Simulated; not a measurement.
# CHBSi (singlet): correlated methods under varied settings at a displaced geometry (v1)

Aim: run CHBSi (singlet) at one geometry under a spread of methods and options, and see what each costs and gives.

Computed with an electronic-structure code, Gaussian basis. Level: the settings change from run to run.

9 further runs of the same task are left out: 3 that didn't finish, 6 set aside as unsound or not needed.

### Step 1. The geometry

The geometry is a PBE0/def2-TZVP stationary point (not a proven minimum) with its atoms shifted at random (size 0.040 Å).

4 atoms, charge 0, spin multiplicity 1.

Atoms are counted from 1 here; the program's logs count them from 0.

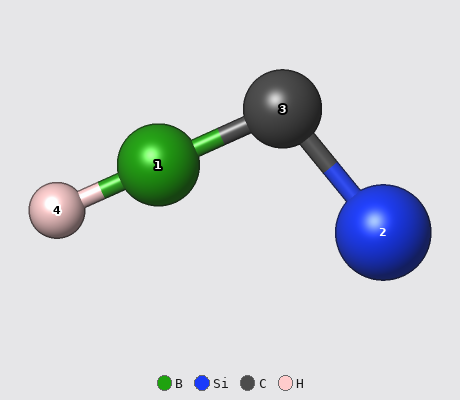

The structure; boron green, silicon blue, carbon dark grey, hydrogen pink; atoms are numbered from 1 in the order of the file.

### Step 2. BCCD/cc-pVDZ

in.yaml reads:

```yaml
crystal:
  periodic: [false, false, false]
  atoms:
    - {symbol: B, position_ang: [-0.009373, -0.242435, 1.564518]}
    - {symbol: Si, position_ang: [-0.010206, -0.180614, -0.906241]}
    - {symbol: C, position_ang: [0.037758, 0.727168, 0.506988]}
    - {symbol: H, position_ang: [-0.065019, -1.032001, 2.429667]}
basis:
  gaussian: {orbitals: cc-pVDZ, fitting: {mean_field: def2-universal-jkfit}}
magnetization: {spin_polarized: false}
hamiltonian: {xc: {name: B3LYP}}
correlation: {method: bccd, electrons: valence}
scf: {lower_state_search: off}
```

The run is started by

```
> dft run in.yaml --threads 1 --pin off --events-out ev --progress --plain --max-ram 2393MiB
```

Standard output:

```text
Functional definition: B3LYP
  name "B3LYP"
  cite "Stephens, Devlin, Chabalowski & Frisch, J. Phys. Chem. 98, 11623 (1994) doi:10.1021/j100096a001"
  cite "Becke, Phys. Rev. A 38, 3098 (1988) doi:10.1103/PhysRevA.38.3098"
  cite "Lee, Yang & Parr, Phys. Rev. B 37, 785 (1988) doi:10.1103/PhysRevB.37.785"
  cite "Vosko, Wilk & Nusair, Can. J. Phys. 58, 1200 (1980) doi:10.1139/p80-159"
  parameter a0 = 0.2
  parameter ax = 0.72
  parameter ac = 0.81
  exchange = (1 - a0 - ax)*slater_x + ax*b88_x + a0*exact_x
  correlation = (1 - ac)*vwn_rpa_c + ac*lyp_c
these checks for a lower state are left out or cut short: stability, starts, cluster_reference, orbital_swaps, neighbouring_geometries, increment
296 factors; integrals over basis functions are off by at most 2.2e-1 eV
mean field evaluation 1: about -9595.1888 eV, gradient 5.9e1 eV
mean field evaluation 2: about -9595.1891 eV, gradient 5.9e1 eV
mean field evaluation 4: about -9603.0859 eV, gradient 1.8e1 eV
mean field evaluation 8: about -9604.5674 eV, gradient 1.1e-1 eV
mean field evaluation 16: about -9604.5674 eV, gradient 5.7e-6 eV
mean field -9604.56742232 eV, -352.9613425606 hartree, gradient 5.7e-6 eV, S^2 0.000000; 0 other end points of the search recorded, 0 dependent functions left out
7 core orbitals not correlated: weight in the atoms' cores, before any rotation towards them, 1.000 or more for the frozen orbitals, at most 0.000 for the correlated occupied ones
reference -9576.87293434 eV, -351.9435888994 hartree; 6, 6 occupied and 38, 38 virtual orbitals, 296 factors
second order -8.20989210 eV of doubles, -0.26498999 eV of singles
cycle   1  -8.24026102 eV  change    2.3e-1 eV  update   1.1e-1
cycle   2  -8.55672227 eV  change   -3.2e-1 eV  update   3.7e-2
cycle   3  -8.65356878 eV  change   -9.7e-2 eV  update   1.6e-2
cycle   4  -8.66281410 eV  change   -9.2e-3 eV  update   6.5e-3
cycle   5  -8.66351985 eV  change   -7.1e-4 eV  update   2.2e-3
cycle   6  -8.66379208 eV  change   -2.7e-4 eV  update   7.3e-4
cycle   7  -8.66362424 eV  change    1.7e-4 eV  update   3.1e-4
cycle   8  -8.66361392 eV  change    1.0e-5 eV  update   1.2e-4
cycle   9  -8.66359490 eV  change    1.9e-5 eV  update   5.3e-5
cycle  10  -8.66357429 eV  change    2.1e-5 eV  update   2.0e-5
cycle  11  -8.66357086 eV  change    3.4e-6 eV  update   8.4e-6
Total energy: -9585.53650520 eV, -352.2619692562 hartree
Checks for a lower state left out: stability, starts, cluster_reference, orbital_swaps, neighbouring_geometries, increment
```

Wall time 0.69 s (1 thread of Arm Neoverse V2, shared host).

From the report: correlation -8.6636 eV; largest double amplitude 0.08.

### Step 3. HF/cc-pVDZ

Edit in.yaml of step 2 so:

```diff
@@ -9,5 +9,6 @@
   gaussian: {orbitals: cc-pVDZ, fitting: {mean_field: def2-universal-jkfit}}
-magnetization: {spin_polarized: false}
-hamiltonian: {xc: {name: B3LYP}}
-correlation: {method: bccd, electrons: valence}
+magnetization: {spin_polarized: true, initial_magnetization: 0}
+hamiltonian: {xc: hf}
+accuracy: high
 scf: {lower_state_search: off}
+output: {orbitals: {seedname: orbitals}}
```

Launched as before.

Standard output:

```text
Functional definition: HF
  name "HF"
  cite "Fock, Z. Phys. 61, 126 (1930) doi:10.1007/BF01340294"
  parent pbe
  exchange = exact_x
  correlation = 0
these checks for a lower state are left out or cut short: stability, starts, cluster_reference, orbital_swaps, neighbouring_geometries, increment
296 factors; integrals over basis functions are off by at most 2.2e-1 eV
mean field evaluation 1: about -9574.2503 eV, gradient 2.2e1 eV
mean field evaluation 2: about -9575.5570 eV, gradient 1.7e1 eV
mean field evaluation 4: about -9577.2837 eV, gradient 3.2e-1 eV
mean field -9577.28515526 eV, -351.9587377389 hartree, gradient 1.7e-8 eV, S^2 0.000000; 0 other end points of the search recorded, 0 dependent functions left out
reference -9577.28515526 eV, -351.9587377389 hartree; 13, 13 occupied and 38, 38 virtual orbitals, 296 factors
Total energy: -9577.28515526 eV, -351.9587377389 hartree
Checks for a lower state left out: stability, starts, cluster_reference, orbital_swaps, neighbouring_geometries, increment
```

Wall time 0.15 s (1 thread of Arm Neoverse V2, shared host).

From the report: ⟨S²⟩ of the determinant 0.000 (pure singlet: 0.00).

### Step 4. BCCD on UHF/cc-pVDZ

Edit in.yaml of step 3 so:

```diff
@@ -8,7 +8,4 @@
 basis:
-  gaussian: {orbitals: cc-pVDZ, fitting: {mean_field: def2-universal-jkfit}}
+  gaussian: {orbitals: cc-pVDZ}
 magnetization: {spin_polarized: true, initial_magnetization: 0}
-hamiltonian: {xc: hf}
-accuracy: high
-scf: {lower_state_search: off}
-output: {orbitals: {seedname: orbitals}}
+correlation: {method: bccd, electrons: outside_noble_gas}
```

The command is unchanged.

Standard output:

```text
Functional definition: HF
  name "HF"
  cite "Fock, Z. Phys. 61, 126 (1930) doi:10.1007/BF01340294"
  parent pbe
  exchange = exact_x
  correlation = 0
493 factors; integrals over basis functions are off by at most 8.4e-4 eV
mean field evaluation 1: about -9574.2479 eV, gradient 2.2e1 eV
mean field evaluation 2: about -9574.2518 eV, gradient 2.2e1 eV
mean field evaluation 4: about -9577.2410 eV, gradient 2.1e0 eV
mean field evaluation 8: about -9577.2865 eV, gradient 1.8e-4 eV
mean field evaluation 16: about -9577.2821 eV, gradient 9.5e-2 eV
mean field evaluation 32: about -9575.8755 eV, gradient 5.4e0 eV
mean field evaluation 64: about -9574.1616 eV, gradient 3.2e-3 eV
mean field evaluation 96: about -9573.3033 eV, gradient 5.9e-1 eV
mean field evaluation 128: about -9574.0928 eV, gradient 8.7e-1 eV
mean field evaluation 160: about -9574.6126 eV, gradient 7.7e-1 eV
mean field evaluation 192: about -9572.0071 eV, gradient 8.8e0 eV
mean field -9577.28648069 eV, -351.9587864473 hartree, gradient 1.6e-6 eV, S^2 0.000000; 8 other end points of the search recorded, 0 dependent functions left out
determinant -9577.28648069 eV, -351.9587864473 hartree, with singles and doubles -9585.63747559 eV, -352.2656798494 hartree
determinant -9574.59065367 eV, -351.8597166316 hartree, with singles and doubles -9582.02937425 eV, -352.1330845707 hartree
determinant -9574.16159238 eV, -351.8439489200 hartree, with singles and doubles -9581.53762582 eV, -352.1150131495 hartree
7 core orbitals not correlated: weight in the atoms' cores, before any rotation towards them, 1.000 or more for the frozen orbitals, at most 0.000 for the correlated occupied ones
reference -9577.28648069 eV, -351.9587864473 hartree; 6, 6 occupied and 38, 38 virtual orbitals, 493 factors
second order -7.75491375 eV of doubles, -0.00000000 eV of singles
cycle   1  -8.32121500 eV  change    3.0e-2 eV  update   1.1e-2
cycle   2  -8.32738112 eV  change   -6.2e-3 eV  update   4.5e-3
cycle   3  -8.32813900 eV  change   -7.6e-4 eV  update   1.2e-3
cycle   4  -8.32712538 eV  change    1.0e-3 eV  update   3.5e-4
cycle   5  -8.32719322 eV  change   -6.8e-5 eV  update   1.7e-4
cycle   6  -8.32726543 eV  change   -7.2e-5 eV  update   6.7e-5
cycle   7  -8.32724325 eV  change    2.2e-5 eV  update   2.8e-5
cycle   8  -8.32725058 eV  change   -7.3e-6 eV  update   8.9e-6
Total energy: -9585.61373127 eV, -352.2648072617 hartree
```

It took 3.6 s on 1 thread of Arm Neoverse V2, shared host.

From the report: ⟨S²⟩ of the determinant 0.000 (pure singlet: 0.00); correlation -8.3273 eV; largest double amplitude 0.08.

### Step 5. BCCD on UHF/cc-pVDZ

Edit in.yaml of step 4 so:

```diff
@@ -11 +11,2 @@
 correlation: {method: bccd, electrons: outside_noble_gas}
+scf: {omitted_lower_state_checks: [cluster_reference]}
```

The command is unchanged.

Standard output:

```text
Functional definition: HF
  name "HF"
  cite "Fock, Z. Phys. 61, 126 (1930) doi:10.1007/BF01340294"
  parent pbe
  exchange = exact_x
  correlation = 0
these checks for a lower state are left out or cut short: cluster_reference
493 factors; integrals over basis functions are off by at most 8.4e-4 eV
mean field evaluation 1: about -9574.2479 eV, gradient 2.2e1 eV
mean field evaluation 2: about -9574.2518 eV, gradient 2.2e1 eV
mean field evaluation 4: about -9577.2410 eV, gradient 2.1e0 eV
mean field evaluation 8: about -9577.2865 eV, gradient 1.8e-4 eV
mean field evaluation 16: about -9577.2856 eV, gradient 8.3e-2 eV
mean field evaluation 32: about -9577.2436 eV, gradient 7.7e-1 eV
mean field -9577.28648069 eV, -351.9587864473 hartree, gradient 1.6e-6 eV, S^2 0.000000; 6 other end points of the search recorded, 0 dependent functions left out
7 core orbitals not correlated: weight in the atoms' cores, before any rotation towards them, 1.000 or more for the frozen orbitals, at most 0.000 for the correlated occupied ones
reference -9577.28648069 eV, -351.9587864473 hartree; 6, 6 occupied and 38, 38 virtual orbitals, 493 factors
second order -7.75491375 eV of doubles, -0.00000000 eV of singles
cycle   1  -7.94607016 eV  change   -1.9e-1 eV  update   9.9e-2
cycle   2  -8.25605406 eV  change   -3.1e-1 eV  update   3.3e-2
cycle   3  -8.33046725 eV  change   -7.4e-2 eV  update   1.8e-2
cycle   4  -8.32887033 eV  change    1.6e-3 eV  update   6.2e-3
cycle   5  -8.32760987 eV  change    1.3e-3 eV  update   2.8e-3
cycle   6  -8.32741372 eV  change    2.0e-4 eV  update   9.2e-4
cycle   7  -8.32728870 eV  change    1.3e-4 eV  update   3.4e-4
cycle   8  -8.32726753 eV  change    2.1e-5 eV  update   1.4e-4
cycle   9  -8.32726653 eV  change    1.0e-6 eV  update   5.2e-5
cycle  10  -8.32724893 eV  change    1.8e-5 eV  update   1.9e-5
cycle  11  -8.32724713 eV  change    1.8e-6 eV  update   8.8e-6
Total energy: -9585.61372782 eV, -352.2648071349 hartree
Checks for a lower state left out: cluster_reference
```

Wall time 1.6 s (1 thread of Arm Neoverse V2, shared host).

From the report: ⟨S²⟩ of the determinant 0.000 (pure singlet: 0.00); correlation -8.3272 eV; largest double amplitude 0.08.

### Step 6. BCCD(T) on RHF/cc-pVDZ

Edit in.yaml of step 5 so:

```diff
@@ -9,4 +9,5 @@
   gaussian: {orbitals: cc-pVDZ}
-magnetization: {spin_polarized: true, initial_magnetization: 0}
-correlation: {method: bccd, electrons: outside_noble_gas}
-scf: {omitted_lower_state_checks: [cluster_reference]}
+magnetization: {spin_polarized: false}
+correlation: {method: bccd_t, electrons: all, diis_vectors: 4}
+accuracy: high
+scf: {lower_state_search: light}
```

Same command.

Standard output:

```text
Functional definition: HF
  name "HF"
  cite "Fock, Z. Phys. 61, 126 (1930) doi:10.1007/BF01340294"
  parent pbe
  exchange = exact_x
  correlation = 0
1089 factors; integrals over basis functions are off by at most 3.5e-9 eV
mean field evaluation 1: about -9574.2429 eV, gradient 3.2e1 eV
mean field evaluation 2: about -9574.2512 eV, gradient 3.2e1 eV
mean field evaluation 4: about -9577.2410 eV, gradient 3.0e0 eV
mean field evaluation 8: about -9577.2865 eV, gradient 2.5e-4 eV
mean field evaluation 16: about -9577.2311 eV, gradient 2.9e0 eV
mean field -9577.28653203 eV, -351.9587883340 hartree, gradient 2.8e-8 eV, S^2 0.000000; 0 other end points of the search recorded, 0 dependent functions left out
reference -9577.28653203 eV, -351.9587883340 hartree; 13, 13 occupied and 38, 38 virtual orbitals, 1089 factors
second order -8.04034568 eV of doubles, -0.00000000 eV of singles
cycle   1  -8.20826238 eV  change   -1.7e-1 eV  update   9.9e-2
cycle   2  -8.52116409 eV  change   -3.1e-1 eV  update   3.3e-2
cycle   3  -8.59518909 eV  change   -7.4e-2 eV  update   1.8e-2
cycle   4  -8.59062556 eV  change    4.6e-3 eV  update   6.2e-3
cycle   5  -8.58983691 eV  change    7.9e-4 eV  update   2.8e-3
cycle   6  -8.58986803 eV  change   -3.1e-5 eV  update   9.1e-4
cycle   7  -8.58972192 eV  change    1.5e-4 eV  update   3.8e-4
cycle   8  -8.58989720 eV  change   -1.8e-4 eV  update   1.7e-4
cycle   9  -8.58987040 eV  change    2.7e-5 eV  update   6.1e-5
cycle  10  -8.58992437 eV  change   -5.4e-5 eV  update   2.5e-5
cycle  11  -8.58992419 eV  change    1.8e-7 eV  update   1.1e-5
cycle  12  -8.58992730 eV  change   -3.1e-6 eV  update   5.8e-6
cycle  13  -8.58992828 eV  change   -9.9e-7 eV  update   2.8e-6
cycle  14  -8.58992743 eV  change    8.5e-7 eV  update   1.1e-6
cycle  15  -8.58992735 eV  change    7.9e-8 eV  update   5.7e-7
cycle  16  -8.58992724 eV  change    1.1e-7 eV  update   2.3e-7
cycle  17  -8.58992719 eV  change    4.7e-8 eV  update   1.0e-7
cycle  18  -8.58992711 eV  change    8.2e-8 eV  update   6.3e-8
cycle  19  -8.58992715 eV  change   -4.2e-8 eV  update   4.1e-8
cycle  20  -8.58992714 eV  change    9.6e-9 eV  update   2.8e-8
cycle  21  -8.58992637 eV  change    7.7e-7 eV  update   2.0e-7
cycle  22  -8.58992632 eV  change    5.3e-8 eV  update   6.6e-8
cycle  23  -8.58992624 eV  change    8.3e-8 eV  update   2.8e-8
cycle  24  -8.58992623 eV  change    6.4e-9 eV  update   1.1e-8
cycle  25  -8.58992624 eV  change   -3.2e-9 eV  update   3.6e-9
cycle  26  -8.58992624 eV  change   8.2e-11 eV  update   1.7e-9
perturbative correction -0.53642660 eV, -0.0197133139 hartree
Total energy: -9586.41288486 eV, -352.2941756146 hartree
```

Wall time 6 s (1 thread of Arm Neoverse V2, shared host).

From the report: correlation -9.1264 eV; largest double amplitude 0.08.

(Part 1 of 2 ends here.)
